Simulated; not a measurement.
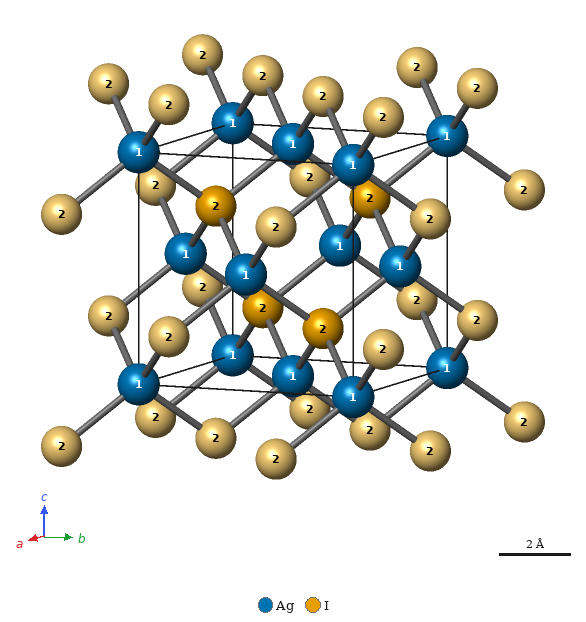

*The structure as given in the input (ball-and-stick view of the cell 4 times as large as that of the calculation, set on its symmetry axes, seen slightly off an axis; neighbours outside the cell are drawn fainter; atoms are numbered from 1 in the order of the input).*

Near neighbours in the crystal (not all of them lie inside the picture): Ag has 4 I at 2.87 Å; I has 4 Ag at 2.87 Å.

# Run report: AgI, single-point calculation

AgI (2 atoms in the cell), computed with DFT PBE, scalar-relativistic, plane waves, PAW, no spin polarisation.

The structure derives from an entry of the Crystallography Open Database. It belongs to a series of runs on one base structure; here: volume 36.358 Å³/atom. Figures and captions count atoms from 1; the log counts them from 0 in places.

Output:
```
Engine: dft, aarch64-unknown-linux-gnu
Pseudopotentials: kind: paw
Pseudopotential: Ag, paw, valence charge 19, recommended cutoff 420 eV (normal), Ag.paw
Pseudopotential: I, paw, valence charge 17, recommended cutoff 420 eV (normal), I.paw
Functional definition: PBE
  parameter kappa = 0.804
  parameter beta = 0.06672455060314922
  exchange = pbe_x(kappa = kappa, mu = beta*pi^2/3)
  correlation = pbe_c(beta = beta)
Crystal: 2 atoms, lattice volume = 72.717 Å³
Basis set: ecut = 420 eV, 1411 PW (Γ), exchange–correlation on 64×64×64 points (8 copies of the dense FFT grid, shifted against one another)
Bands: 22, of which v1, the nominal top of the filled ones, is band 18 counted from 1 (17 counted from 0)
Symmetry: 24 space group operations
Space group: F-43m (ITA 216), of the structure as read, at distance tolerance 4.2e-5 Å
k-points: 47 of 1000 (time reversal used)
Non-local potential: Ag, projectors of the file, l = 0: 3, l = 1: 2, l = 2: 2, l = 3: 1
Non-local potential: I, projectors of the file, l = 0: 2, l = 1: 2, l = 2: 2, l = 3: 2
PAW form: soft (Blöchl's): semilocal exchange-correlation on the pseudo side does not see the compensation charge
PAW one-centre angular grid: Ag, 590 points (default); XC on 64 Gauss nodes
PAW one-centre angular grid: I, 590 points (default); XC on 64 Gauss nodes
Initial density: superposition of atomic densities (neutral atoms: chi_scale 0, normalization atom), corrected by the library's trained network
Initial wavefunctions: pseudopotential atomic-orbital guess
Functional: x = pbe(κ = 0.804, μ = 0.2195149727645171), c = pbe(β = 0.06672455060314922)
SCF iter   1: F=—  HF=-15104.007178 eV  |F-HF|=—  |Δ(HF+E_count)|=         —  Δρ=9.55e-4  dr2=1.25e-3  ethr=1.77e-3  ⟨swp⟩=6.0  Hψ=5002  notcnv=0
preconditioner: auto → none  [insulator: Δε(μ)=1.337 eV  Ē_g=9.399 eV  σ=0.050 eV  W_gap=1.00  n_scr=14 (ndim 8)  ℏωp=18.5 eV  f_vac=0.241  D(μ)=0.00/eV (n_scr^D=0)  ε∞_Penn≈4.9]
SCF iter   2: F=—  HF=-15104.007199 eV  |F-HF|=—  |Δ(HF+E_count)|=   2.07e-5  Δρ=6.18e-4  dr2=2.51e-4  ethr=3.48e-6  ⟨swp⟩=3.1  Hψ=2307  notcnv=0
SCF iter   3: F=—  HF=-15104.007253 eV  |F-HF|=—  |Δ(HF+E_count)|=   5.43e-5  Δρ=2.99e-4  dr2=5.73e-5  ethr=6.98e-7  ⟨swp⟩=2.0  Hψ=1834  notcnv=0
SCF iter   4: F=—  HF=-15104.007268 eV  |F-HF|=—  |Δ(HF+E_count)|=   1.45e-5  Δρ=9.51e-5  dr2=3.25e-6  ethr=1.59e-7  ⟨swp⟩=2.0  Hψ=1410  notcnv=0
iter 5 did not close the SCF: its close was put off for the readings that it lacked (scf_convergence_deferred on its scf_iter line)
SCF iter   5: F=-15104.007283 eV  HF=-15104.007282 eV  |F-HF|=3.24e-7  |Δ(HF+E_count)|=   1.46e-5  Δρ=1.29e-5  dr2=9.57e-8  ethr=9.02e-9  ⟨swp⟩=2.0  Hψ=1457  notcnv=0
SCF iter   6: F=-15104.007283 eV  HF=-15104.007283 eV  |F-HF|=9.70e-9  |Δ(HF+E_count)|=   3.97e-7  Δρ=2.42e-6  dr2=2.67e-9  ethr=2.66e-10  ⟨swp⟩=4.1  Hψ=4573  notcnv=0
SCF 1 converged in 6 iterations: F = -15104.007283 eV  dr2 = 2.67e-9
  greatest PAW one-centre occupation: 1.000 electrons in one spin orbital (limit 2), on the Ag atom at site 0 (counted from 0), in its partial waves of l = 0
```

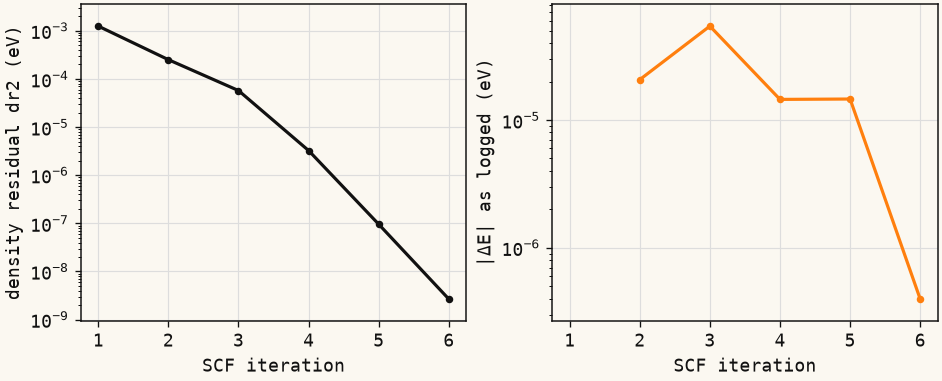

*Convergence of the self-consistent field: density residual dr2 and size of the energy change against the SCF iteration.*

The residual falls at every step.

```
SCF converged after 6 iterations
Free energy (F): -15104.007283 eV
Harris-Foulkes:  -15104.007283 eV  (|F-HF|=9.70e-9)
Internal energy: -15104.007283 eV  (E = F + TS)
E sigma→0 (E₀):  -15104.007283 eV
Fermi energy:    6.616935 eV
--- Per-component energies (eV) ---
  E_band       = -802.406266
  E_kinetic    = 716.241389
  E_local      = -5640.245501  (includes V_loc(G=0)·N_el)
  E_nonlocal   = -7.953939
  E_hartree    = 2661.526866
  E_xc         = -311.094081
  E_vxc        = -360.959301  (∫ρ·V_xc dr)
  E_paw        = -8721.146347  (= ΣΔE_a)
  E_vpaw       = -832.544558  (= ΣTr[D̂ρ^β])
  E_aug_tail   = 0.000267  (compensation charges beyond the density's cutoff)
  E_ewald      = -3801.335937
  E_smearing   = -0.000000  (= −TS)
  E_closure    = 0.000000  (closes the sum)
  Σ components = -15104.007283   (vs F -15104.007283, Δ=0.00e0)
--- Forces (eV/Å), atoms counted from 1 ---
  atom   1  Ag    -0.00000000    -0.00000000    -0.00000000
  atom   2  I      0.00000000    -0.00000000     0.00000000
  max |Σ_I F_I| component: 9.25e-18 eV/Å
--- Stress (GPa, compression-positive) ---
        0.025264      -0.000000      -0.000000
       -0.000000       0.025264       0.000000
       -0.000000       0.000000       0.025264
  P = ⅓ Tr σ = 0.0253 GPa (0.253 kbar)
--- Band table (eV; the first three rows and the last of 47) ---
  k-point 0: bands = ["-84.3775", "-47.8950", "-47.8950", "-47.8950", "-38.6717", "-38.6717", "-38.6717", "-38.6694", "-38.6694", "-6.5438", "2.0724", "2.0724", "2.0724", "3.1233", "3.1233", "5.9445", "5.9445", "5.9445", "7.2873", "11.8121", "11.8121", "11.8121"]
  k-point 1: bands = ["-84.3775", "-47.8950", "-47.8950", "-47.8950", "-38.6717", "-38.6717", "-38.6717", "-38.6694", "-38.6694", "-6.5214", "2.0605", "2.0885", "2.0885", "3.1212", "3.1212", "5.5000", "5.8809", "5.8809", "7.7082", "11.6373", "11.9184", "11.9184"]
  k-point 2: bands = ["-84.3775", "-47.8950", "-47.8950", "-47.8950", "-38.6718", "-38.6717", "-38.6717", "-38.6693", "-38.6693", "-6.4618", "2.0427", "2.1302", "2.1302", "3.1194", "3.1194", "4.7481", "5.7185", "5.7185", "8.3172", "11.5386", "12.1447", "12.1447"]
  k-point 46: bands = ["-84.3775", "-47.8951", "-47.8950", "-47.8950", "-38.6719", "-38.6718", "-38.6717", "-38.6693", "-38.6693", "-6.2174", "2.0903", "2.3911", "2.5293", "3.0882", "3.3408", "3.3679", "4.0825", "4.4669", "10.4698", "10.9438", "12.7406", "13.2273"]
```

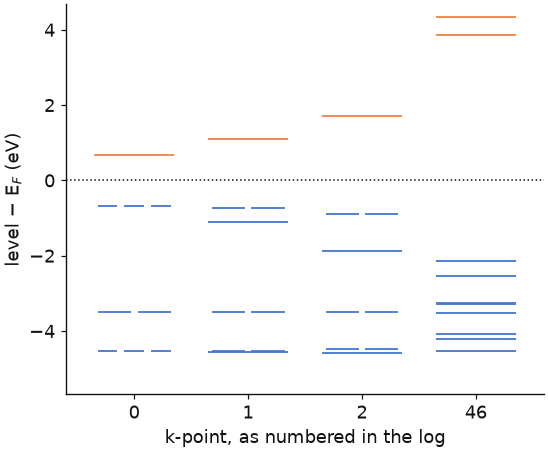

*Kohn–Sham levels near the Fermi level (dotted) at the few k-points that the log prints; levels within 0.02 eV of each other stand side by side.*

Among these points the highest filled and lowest empty levels are 1.34 eV apart, which is the gap on the mesh.

The run was set up as follows.

Input file:
```yaml
crystal:
  lattice:
    - [0.0, 3.3128483527, 3.3128483527]
    - [3.3128483527, 0.0, 3.3128483527]
    - [3.3128483527, 3.3128483527, 0.0]
  atoms:
    - { symbol: Ag, position: [0.0, 0.0, 0.0] }
    - { symbol: I, position: [0.75, 0.75, 0.75] }
basis:
  ecutwfc: 420
  ecutrho_ratio: 4
kpoints:
  mp_grid: { grid: [10, 10, 10] }
hamiltonian:
  xc: pbe
scf:
  occupations: { method: gaussian, width: 0.05 }
output:
  forces: true
  stress: true
  eigenvalues: true
```

Run as:
```bash
dft run input.yaml --threads 8 --pin off --max-ram 15360MiB --backend cpu --events-out ev --progress --plain --runs-dir out
```

Summary:

- outcome: converged
- space group (tolerance 0.01 Å): F-43m (216)
- electrons treated: 36
- free energy: −15104.0073 eV
- Fermi energy: 6.617 eV
- gap on the k-point mesh: 1.34 eV
- pressure: 0.03 GPa
- largest force (length of the vector): under 0.001 eV/Å
- hardware: 8 threads of Arm Neoverse V1, 24 GiB of memory available, shared host
- wall time: 1.1 s (CPU time 7.5 s)
- peak memory: 0.47 GiB
